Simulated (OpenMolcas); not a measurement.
**Run report: Cu³⁺, multiconfigurational calculation**

Cu³⁺, among 6 point charges of −2 e at 1.97 Å, tetragonal octahedron (D4h), axial distortion 0.81, whose field is part of the energies. Computed at this level: state-averaged SS-CASPT2, IPEA shift 0.25, imaginary shift 0.1 hartree, closed shells 3s 3p correlated, active space 8 electrons in the shell 3d, basis ANO-RCC-VDZP, DKH2 scalar Hamiltonian, spin-orbit coupling by RASSI with atomic mean-field integrals (OpenMolcas).

Input file:
```
&GATEWAY
Coord
1

Cu 0.0 0.0 0.0
Basis=ANO-RCC-VDZP
Group=XYZ
NoMove
AngMom=0.0 0.0 0.0
AMFI
XField
3 Angstrom 0
1.970000 0.000000 0.000000 -2.000000
0.000000 1.970000 0.000000 -2.000000
0.000000 0.000000 1.595700 -2.000000
&SEWARD
&RASSCF
FileOrb=start.orb
Symmetry=1
Spin=3
nActEl=8 0 0
Inactive=3 6
Ras2=5 0
CIRoot=10 10 1
SDav=10
CIMx=300
Iter=120 100
PrWF=0.3
OrbListing=Nothing
MaxOrb=0
>>> COPY $Project.JobIph JOB001
&RASSCF
FileOrb=start.orb
Symmetry=1
Spin=1
nActEl=8 0 0
Inactive=3 6
Ras2=5 0
CIRoot=15 15 1
SDav=15
CIMx=300
Iter=120 100
PrWF=0.3
OrbListing=Nothing
MaxOrb=0
>>> COPY $Project.JobIph JOB002
&RASSI
NrOfJobIphs=2 10 15
1 2 3 4 5 6 7 8 9 10
1 2 3 4 5 6 7 8 9 10 11 12 13 14 15
IphNames
JOB001
JOB002
EJob
SpinOrbit
DIPRint=1.0
SOCoupling=1000.0
Subsets=2
Property=9
'ANGMOM' 1 'ANGMOM' 2 'ANGMOM' 3 'MLTPL  1' 1 'MLTPL  1' 2 'MLTPL  1' 3
'AMFI' 1 'AMFI' 2 'AMFI' 3
SOProperty=3
'ANGMOM' 1 'ANGMOM' 2 'ANGMOM' 3
>>> COPY JOB001 $Project.JobIph
&CASPT2
Multistate=10 1 2 3 4 5 6 7 8 9 10
NoMult
Frozen=2 3
IPEA=0.25
Imaginary=0.1
MaxIter=60
WThr=0.0 0.3 0.05
PrWF=0.5
NoMix
>>> COPY JOB002 $Project.JobIph
&CASPT2
Multistate=15 1 2 3 4 5 6 7 8 9 10 11 12 13 14 15
NoMult
Frozen=2 3
IPEA=0.25
Imaginary=0.1
MaxIter=60
WThr=0.0 0.3 0.05
PrWF=0.5
NoMix
```

The file start.orb holds starting orbitals from an earlier step. A driver script formed the levels outside the program, from RASSI's spin-orbit matrix and the CASPT2 energies (for multi-state variants, the effective Hamiltonian), averaged over the components of each term or state. The log and the time are those of the CASPT2 step.

Launched with:
```bash
OMP_NUM_THREADS=1 MOLCAS_MEM=1689 MOLCAS_PROJECT=a pymolcas a.inp > a.log  # once for each step of the input, in one work folder
```

The program's output (extracts):
```
--- CASPT2 ---
Orbital specifications:
      -----------------------

      Symmetry species                           1   2
                                                ag  au
      Frozen orbitals                            2   3
      Inactive orbitals                          1   3
      Active orbitals                            5   0
      Secondary orbitals                         7  13
      Deleted orbitals                           0   0
      Number of basis functions                 15  19
Type of calculation                        SS-CASPT2
      Fock operator                              state-specific
      IPEA shift                                 0.25
      Real shift                                 0.00
      Imaginary shift                            0.10
      The input orbitals will be transformed to quasi-canonical
Reference energy:       -1661.3752933323
      E2 (Non-variational):      -0.4210640581
      Shift correction:          -0.0000795386
      E2 (Variational):          -0.4211435967
      Total energy:           -1661.7964369290
      Residual norm:              0.0000000647
      Reference weight:           0.94907
      Contributions to the CASPT2 correlation energy
      Active & Virtual Only:         -0.2051480672
      One Inactive Excited:          -0.1665772357
      Two Inactive Excited:          -0.0493387552
Reference energy:       -1661.3623970747
      E2 (Non-variational):      -0.4212482262
      Shift correction:          -0.0001142081
      E2 (Variational):          -0.4213624343
      Total energy:           -1661.7837595090
      Residual norm:              0.0000008874
      Reference weight:           0.94875
      Contributions to the CASPT2 correlation energy
      Active & Virtual Only:         -0.2051631473
      One Inactive Excited:          -0.1663836627
      Two Inactive Excited:          -0.0497014162
::    CASPT2 Root  1     Total energy:  -1661.79643693
::    CASPT2 Root  2     Total energy:  -1661.78375951
::    CASPT2 Root  3     Total energy:  -1661.78375951
::    CASPT2 Root  4     Total energy:  -1661.77966715
::    CASPT2 Root  5     Total energy:  -1661.76661665
::    CASPT2 Root  6     Total energy:  -1661.75783802
::    CASPT2 Root  7     Total energy:  -1661.75783802
::    CASPT2 Root  8     Total energy:  -1661.69210025
::    CASPT2 Root  9     Total energy:  -1661.69210024
::    CASPT2 Root 10     Total energy:  -1661.65524548
--- CASPT2 ---
Orbital specifications:
      -----------------------

      Symmetry species                           1   2
                                                ag  au
      Frozen orbitals                            2   3
      Inactive orbitals                          1   3
      Active orbitals                            5   0
      Secondary orbitals                         7  13
      Deleted orbitals                           0   0
      Number of basis functions                 15  19
Type of calculation                        SS-CASPT2
      Fock operator                              state-specific
      IPEA shift                                 0.25
      Real shift                                 0.00
      Imaginary shift                            0.10
      The input orbitals will be transformed to quasi-canonical
Reference energy:       -1661.2920414870
      E2 (Non-variational):      -0.4288754305
      Shift correction:          -0.0000816844
      E2 (Variational):          -0.4289571149
      Total energy:           -1661.7209986019
      Residual norm:              0.0000002607
      Reference weight:           0.94841
      Contributions to the CASPT2 correlation energy
      Active & Virtual Only:         -0.2081299100
      One Inactive Excited:          -0.1664571282
      Two Inactive Excited:          -0.0542883923
Reference energy:       -1661.2859355597
      E2 (Non-variational):      -0.4369822325
      Shift correction:          -0.0000881042
      E2 (Variational):          -0.4370703367
      Total energy:           -1661.7230058964
      Residual norm:              0.0000004794
      Reference weight:           0.94618
      Contributions to the CASPT2 correlation energy
      Active & Virtual Only:         -0.2112197716
      One Inactive Excited:          -0.1688485569
      Two Inactive Excited:          -0.0569139040
::    CASPT2 Root  1     Total energy:  -1661.72099860
::    CASPT2 Root  2     Total energy:  -1661.72300590
::    CASPT2 Root  3     Total energy:  -1661.71281681
::    CASPT2 Root  4     Total energy:  -1661.70394269
::    CASPT2 Root  5     Total energy:  -1661.70394269
::    CASPT2 Root  6     Total energy:  -1661.66989439
::    CASPT2 Root  7     Total energy:  -1661.66989438
::    CASPT2 Root  8     Total energy:  -1661.66780472
::    CASPT2 Root  9     Total energy:  -1661.66101122
::    CASPT2 Root 10     Total energy:  -1661.65781001
::    CASPT2 Root 11     Total energy:  -1661.63628865
::    CASPT2 Root 12     Total energy:  -1661.63628865
::    CASPT2 Root 13     Total energy:  -1661.61683065
::    CASPT2 Root 14     Total energy:  -1661.61570870
::    CASPT2 Root 15     Total energy:  -1661.49229855
```

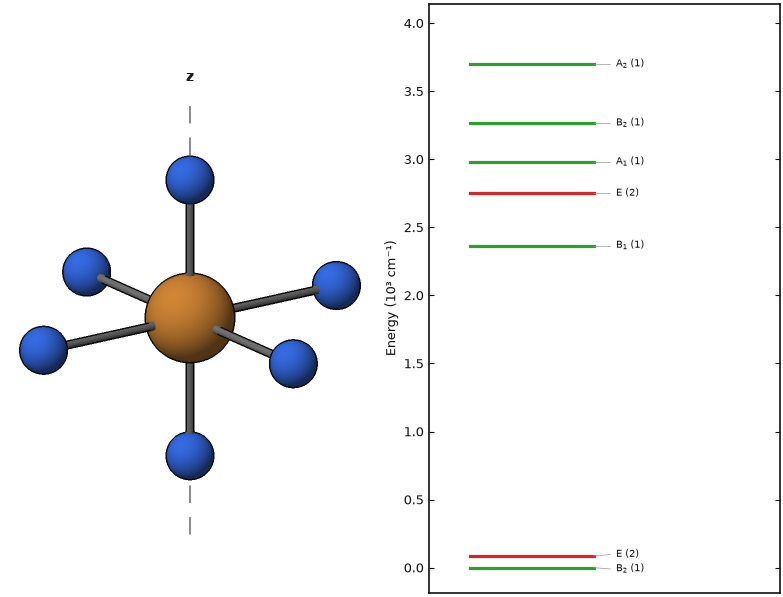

**Figure 1.** Cu³⁺ (3d⁸) among 6 point charges of −2 e at 1.97 Å, arranged as: tetragonal octahedron (D4h), axial distortion 0.81, with its levels. Labels give the representation in O, Td, D4 or D3 as the site allows (double group for half-integer spin) where it could be assigned and, in brackets, the degeneracy; spin-free states, where drawn, share the zero of the spin-orbit levels. The ground level is B₂, non-degenerate, 100 % from states of spin multiplicity 3. The next level lies at 86 cm⁻¹ (E).

Results in brief:

- outcome: converged
- energy of the lowest spin-free term: −1661.79644 hartree
- energy of the lowest spin-orbit level: −1661.79884 hartree
- CASPT2 correlation energy: −0.4211 hartree
- largest spread among components of a term: 0.0 cm⁻¹
- lowest reference weight: 0.942
- hardware: 1 CPU thread, shared host
- wall time: 1 s

Notes:

To bear in mind: point charges lack covalency, field too small at true ligand charges.
